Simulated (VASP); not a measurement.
# Electronic density of states of NiSb

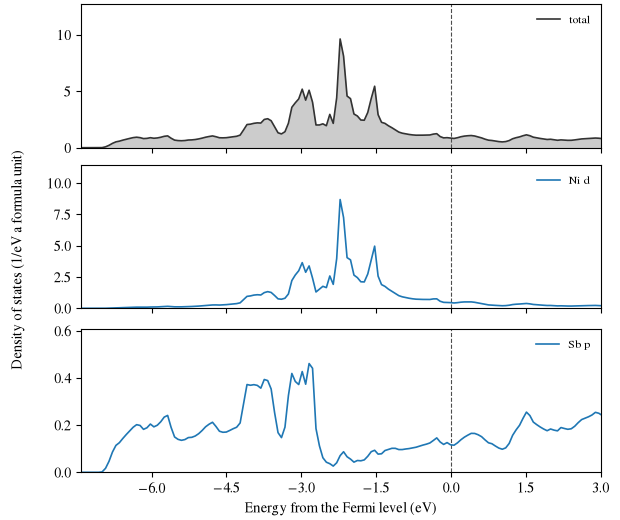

NiSb in the hexagonal space group P6₃/mmc, with a = 3.916 Å and c = 5.109 Å. Calculated in VASP with the r²SCAN+rVV10 functional (10 × 10 × 7 k-points). The cell was relaxed with r²SCAN+rVV10. Zero is the Fermi level.

The density of states at the Fermi level is 0.80 per eV and formula unit; within 0.3 eV of it the states are mostly Ni d (about 55 %), then Sb p (15 %). By $\gamma = \pi^2 k_B^2 N(E_F)/3$ this means an electronic heat capacity of 1.9 mJ/(mol K²) times the temperature, before electron–phonon coupling raises it. The filled states reach without a break from zero down to about −6.9 eV and hold 13 electrons a formula unit; taken together they are mostly Ni d (about 65 %). The run's other 2 electrons a formula unit lie deeper. The run allowed for magnetic moments and ended with none. Shares are parts of the total, and like the curves by orbital they count only what lies inside spheres round the atoms. Spin–orbit coupling is left out; with Sb in the crystal it would split and shift some of these bands.

Measured cost: 2.7 min on 8 MPI ranks of Intel Xeon Platinum 8488C (Sapphire Rapids), shared host (VASP, SCF and DOS, r2SCAN+rVV10, spin-polarised, NiSb, 4 atoms, k-mesh 10×10×7, cutoff 400 eV).
